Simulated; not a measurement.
# Counting the atoms in a cell of WO₂F₂

WO₂F₂ (space group Pmc2₁, No. 26), with a = 6.841 Å, b = 3.877 Å and c = 7.679 Å. Cell and atoms were relaxed with PBEsol.

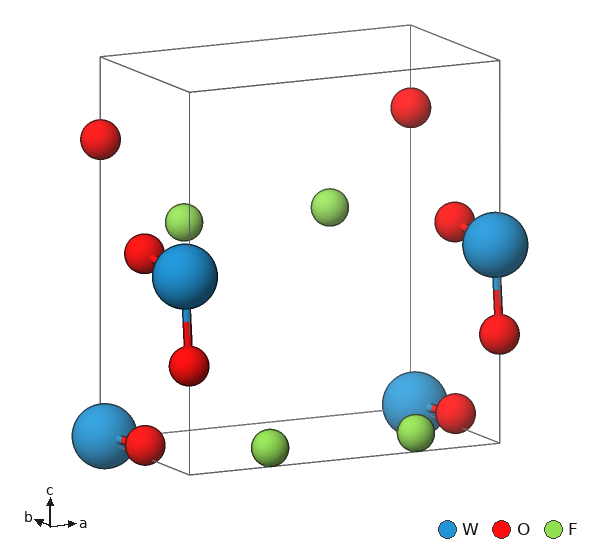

An atom on a face belongs half to this cell, one on an edge a quarter and one at a corner an eighth, since the neighbouring cells share it. That gives:

| element | place | drawn | share of each | atoms |
| --- | --- | --- | --- | --- |
| W | on a face | 4 | 1/2 | 2 |
| O | on a face | 8 | 1/2 | 4 |
| F | inside | 4 | 1 | 4 |

So the cell holds 2 W, 4 O and 4 F, which is two formula units of WO₂F₂.

Its volume is 203.63 Å³ and the atoms in it weigh 507.67 u, so the density is 507.67 × 1.6605 / 203.63 = 4.14 g/cm³.

The structure is taken as given: this run doesn't tell whether it is the form that the compound takes at room conditions.

Run time: 96 s on 4 threads of Arm Neoverse V2, shared host (cell relaxation, PBEsol, WO2F2, 10 atoms, k-mesh 4×7×4, cutoff 420 eV).
